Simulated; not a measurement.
# H_O in LiLaO2 (P2_1/c), charge +1, part 2 of 2

Wanted: the geometry of H_O at charge +1 in LiLaO2 (P2_1/c), and the states that it brings. We take a cell of 64 host atoms with 1 O taken out and 1 H put in.

Plane-wave PAW DFT, PBEsol; relaxation and single points of a defect supercell at fixed charge in a uniform background.

So far: The starting structure; Relaxation, PBEsol.

## Step 3: Levels and charges at this geometry

Level of this step: plane-wave PAW DFT, PBEsol; single point of a charged defect supercell on the structure relaxed with PBEsol.

Defect states can disperse in a cell of this size, so the energy is taken again at a 2×2×2 shifted mesh, on the relaxed structure. This run also reports how far each state near the gap is spread.

The sampling is now a 2×2×2 shifted mesh.

The input, qp1.point/input.yaml:

```yaml
crystal:
  checkpoint: "../qp1.relax.run"
  host: checkpoint
total_charge: 1
basis:
  ecutwfc: 420
  xc_grid: 2
hamiltonian:
  xc: pbesol
kpoints:
  mp_grid: { grid: [2, 2, 2], shift: [0.5, 0.5, 0.5] }
scf:
  occupations: { method: fermi_dirac, width: 0.01 }
  max_iter: 100
output:
  forces: true
  eigenvalues: true
  charged_corrections:
    epsilon: [4.5, 4.58, 4.51]
    static_epsilon: [[20.94, 0.0, 1.74], [0.0, 19.87, 0.0], [1.74, 0.0, 23.55]]
    defect_position: [0.416717, 0.315001, 0.528692]
  eigenstates: { localisation: true }
  populations: true
  band_densities: [{ bands: [v1, v1] }, { bands: [c1, c1] }]
  write_density: true
  write_potential: true
  volumetric_format: npy
checkpoint:
  read: "../qp1.relax.run"
  write: "../qp1.point.run"
  compress: false
  write_wavefunctions: false
  write_every: 100000
```

Run with:

```
$ dft run input.yaml --threads 4 --pin off --max-ram 7536MiB --backend cpu --events-out ev --progress --plain --runs-dir out
```

Numbers of over 12 decimals in the logs are rounded to 6 here.

Output:

```text
[...]
crystal.checkpoint: the structure is that of <dir>, a `relax` run, at its step 8: its result, under pbesol at a charge of 1 e; 64 atoms read, 0 with a starting moment; crystal.structure_sha256 for this input is
La: projections on atomic orbitals take those of the free atom [Kr 4d10] 4f0 5s2 5p6 5d1 6s2, of charge +0.00 (hamiltonian.pseudopotentials.projection_atoms); the dataset's partial waves leave at most 1.9e-5 of an orbital's norm unspanned inside its sphere
[...]
Crystal: 64 atoms, lattice volume = 819.245 Å³
Basis set: ecut = 420 eV, 16015 PW (Γ), exchange–correlation on 150×128×150 points (8 copies of the dense FFT grid, shifted against one another)
Bands: 269, of which v1, the nominal top of the filled ones, is band 205 counted from 1 (204 counted from 0)
Symmetry: 1 space group operations
[...]
k-points: 4 of 8 (time reversal used)
[...]
Stability of the state it starts from, as read at its close in the unpolarized treatment: not read negative (Ritz values of 1 − χ₀K, real part plus size of imaginary part, from 1.0 to 1.4, by its mixing steps under no symmetry)
[...]
iter 1 solved again at ethr=1.02e-7 eV; its pass at ethr=3.10e-3 eV (dr2=4.17e-4 eV) is discarded
[...]
SCF iter   6: F=-119340.483650 eV  HF=-119340.483650 eV  |F-HF|=1.16e-9  |Δ(HF+E_count)|=   4.08e-8  Δρ=8.74e-7  dr2=7.99e-9  ethr=2.44e-11  ⟨swp⟩=16.2  Hψ=7447  notcnv=0
SCF 1 converged in 6 iterations: F = -119340.483650 eV  dr2 = 7.99e-9
[...]
SCF converged after 6 iterations
Free energy (F): -119340.483650 eV
[...]
Internal energy: -119340.483650 eV  (E = F + TS)
E sigma→0 (E₀):  -119340.483650 eV
Fermi energy:    10.379882 eV
[...]
--- Forces (eV/Å), atoms counted from 1 ---
  atom   1  Li    -0.01307326     0.00217674    -0.00132540
  atom   2  Li     0.00715262     0.00248215     0.00349408
  [... 4 atoms left out ...]
  atom   7  Li     0.00146722     0.00081530    -0.00381148
  [... 4 atoms left out ...]
  atom  12  Li    -0.00363841    -0.00013119     0.00043192
  [... 4 atoms left out ...]
  atom  17  La     0.00919847    -0.00211117    -0.00390539
  [... 5 atoms left out ...]
  atom  23  La    -0.00191911    -0.00520281    -0.00217888
  [... 1 atom left out ...]
  atom  25  La    -0.00255085     0.00603329     0.00051215
  [... 14 atoms left out ...]
  atom  40  O      0.00122198     0.00213625     0.00062069
  [... 1 atom left out ...]
  atom  42  O      0.00729564     0.00345371     0.00459010
  [... 6 atoms left out ...]
  atom  49  O     -0.00482244     0.00468386     0.00487752
  [... 7 atoms left out ...]
  atom  57  H     -0.00684876    -0.00792965     0.00823661
  [... 7 atoms left out ...]
  max |Σ_I F_I| component: 2.52e-5 eV/Å
--- Charged-cell corrections in eV (Makov–Payne, q = +1.000 e, ε = [4.500, 4.580, 4.510] of the electrons, [[20.940, 0.000, 1.740], [0.000, 19.870, 0.000], [1.740, 0.000, 23.550]] with the ions) ---
[...]
F Makov-Payne    = n/a  (the rows are of the electrons' constant alone; dft place-levels tells what screens the charge)
[...]
--- Band table (eV) ---
[...]
[... further k-points left out ...]
--- Löwdin populations: 64 sites ---
  site symbol       q [e]
     0     Li      2.2757
     1     Li      2.2559
  [... 4 atoms left out ...]
     6     Li      2.2714
  [... 4 atoms left out ...]
    11     Li      2.2600
  [... 4 atoms left out ...]
    16     La     10.2648
  [... 5 atoms left out ...]
    22     La     10.2563
  [... 1 atom left out ...]
    24     La     10.2658
  [... 14 atoms left out ...]
    39      O      6.6707
  [... 1 atom left out ...]
    41      O      6.6313
  [... 6 atoms left out ...]
    48      O      6.7237
  [... 7 atoms left out ...]
    56      H      1.2972
  [... 7 atoms left out ...]
  spilling = 0.004361 (of n_electrons = 410.000000)
--- Band densities, each state counted as filled ---
  window                                       electrons  max residual (eV)  cut levels
  bands: [v1, v1]                               2.000000            9.8e-10           0
  bands: [c1, c1]                               2.000000             1.4e-4           0
```

The job ended after 54 s (4 threads of Intel Xeon Platinum 8259CL at 2.50GHz (Skylake/Cascade Lake), shared host; peak memory 4.2 GiB; 3.5 min of CPU time).

The column dr2 measures how far the density is from self-consistency, as an energy; F and HF (Harris–Foulkes) agree once it is small.

Under PBEsol at a 2×2×2 shifted mesh the largest force component on this structure is 0.02 eV/Å.

States next to the filling edge at the first k-point, on the run's own zero (eigenstates.tsv). The participation number counts the atoms that a state is spread over, of 64; bands count from 0.

| spin | band | energy (eV) | occupation | participation | largest share on | share |
| --- | --- | --- | --- | --- | --- | --- |
| both | 199 | 8.281 | 2.00 | 31.2 | O46 | 0.06 |
| both | 200 | 8.298 | 2.00 | 29.8 | O62 | 0.08 |
| both | 201 | 8.325 | 2.00 | 29.4 | O43 | 0.07 |
| both | 202 | 8.357 | 2.00 | 31.9 | O48 | 0.06 |
| both | 203 | 8.432 | 2.00 | 29.4 | O33 | 0.06 |
| both | 204 | 8.489 | 2.00 | 30.3 | O58 | 0.05 |
| both | 205 | 12.209 | 0.00 | 22.9 | La23 | 0.11 |
| both | 206 | 12.624 | 0.00 | 40.3 | La24 | 0.07 |
| both | 207 | 12.657 | 0.00 | 40.1 | La32 | 0.06 |
| both | 208 | 12.673 | 0.00 | 41.3 | La27 | 0.05 |
| both | 209 | 12.756 | 0.00 | 39.2 | La23 | 0.06 |

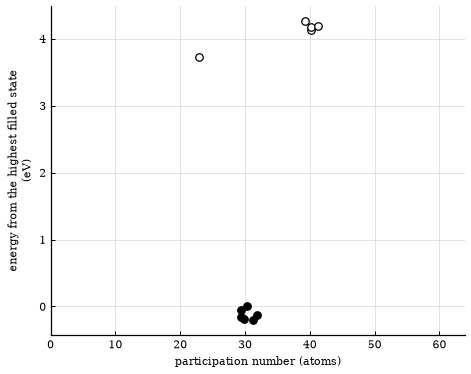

States next to the filling edge at the first k-point: energy against spread. Filled marks are occupied, open marks empty.

Under PBEsol at the first k-point of a 2×2×2 shifted mesh, the highest filled state is spread over 30 of 64 atoms, and the lowest empty one, 3.72 eV above it, is spread over 23 of 64 atoms.

Valence electrons by atom (Löwdin), nearest atoms first, with the excess over far atoms of the same element, which can also hold differences between inequivalent host sites (the log counts sites from 0):

| atom | distance from the centre (Å) | electrons | excess |
| --- | --- | --- | --- |
| H57 | 0.07 | 1.297 | - |
| Li1 | 1.99 | 2.276 | 0.020 |
| Li7 | 2.08 | 2.271 | 0.016 |
| La23 | 2.53 | 10.256 | 0.041 |
| La25 | 2.57 | 10.266 | 0.051 |
| La17 | 2.61 | 10.265 | 0.050 |
| Li12 | 2.93 | 2.260 | 0.005 |
| O40 | 2.95 | 6.671 | -0.018 |

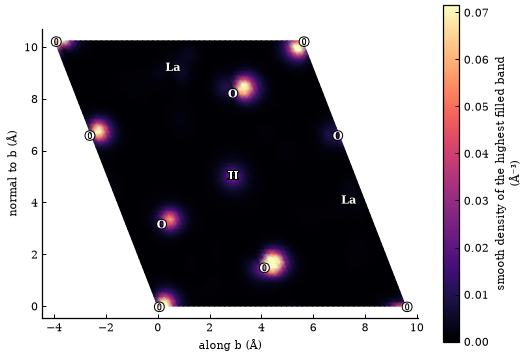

Smooth density of the highest filled band in the bc plane at fractional x = 0.417, through the centre, with atoms of La and O and H within 0.45 Å of it.

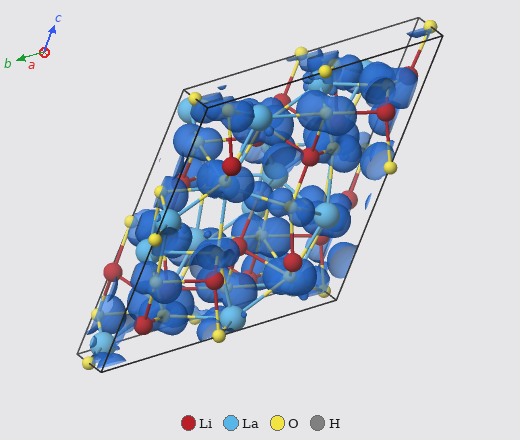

Surface of smooth density of the highest filled band = 0.0058 Å⁻³, which holds about 70 % of the integral of its size. Bonds to atoms that aren't drawn are left out.

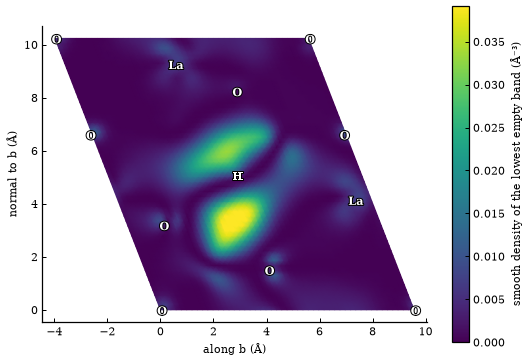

Smooth density of the lowest empty band in the bc plane at fractional x = 0.417, through the centre, with atoms of La and O and H within 0.45 Å of it.

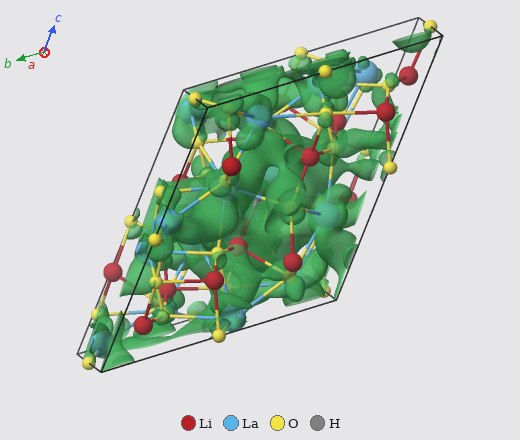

Surface of smooth density of the lowest empty band = 0.0036 Å⁻³, which holds about 70 % of the integral of its size. Bonds to atoms that aren't drawn are left out.

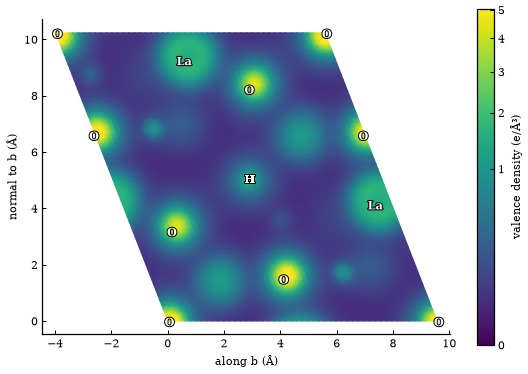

Valence density in the bc plane at fractional x = 0.417, through the centre, with atoms of La and O and H within 0.45 Å of it. It is the smooth field of the valence electrons, not physical close to the nuclei. The colour scale is stretched toward low values.

## Step 4: What came out

- charge: +1
- total moment: none, the run has no spin polarisation
- energy gained in the first finished relaxation of this state as set up: 1.13 eV, from the randomly displaced start
- largest displacement from the ideal sites: 0.13 Å
- neighbours of H57: Li 1.93, Li 2.12, La 2.55, La 2.60, La 2.60, Li 2.88, O 2.94 Å
- move of H57 off its site: 0.07 Å
- highest filled state at the first k-point: spread over 30 of 64 atoms
- lowest empty state at the first k-point: 3.72 eV above it, spread over 23 of 64 atoms

In words: At charge +1 the cell relaxes by 1.13 eV from its start (a figure that depends in part on that start) in its first finished relaxation; after the last one (PBEsol) atoms stand up to 0.13 Å from the ideal sites; at the first k-point the highest filled state is spread over 30 of 64 atoms and the lowest empty one lies 3.72 eV above it. The energy fell by 1.131 eV from the randomly displaced start; against the sites as typed, Li15 ends farthest off, by 0.13 Å, once the mean shift is taken out. Keep in mind: PBEsol makes the gap too small and tends to spread out bound carriers; spin–orbit coupling, which can matter with heavy atoms, is left out.

[Logs are printed without paths, hosts, clocks, repeated set-up lines and the standing remarks that a program may print on its own settings, such as how far it seeks lower states.]

[Hosts, paths, dates, database ids (printed as entryN), source tags and the programs' standing remarks are cut or masked in the printed files.]

[A defect's name tells the site on which it was built; relaxed atoms can leave that site.]

[For some hosts the program warned that the k-mesh of the response run may be too coarse for force constants and the static dielectric constant; such warnings are not shown here.]
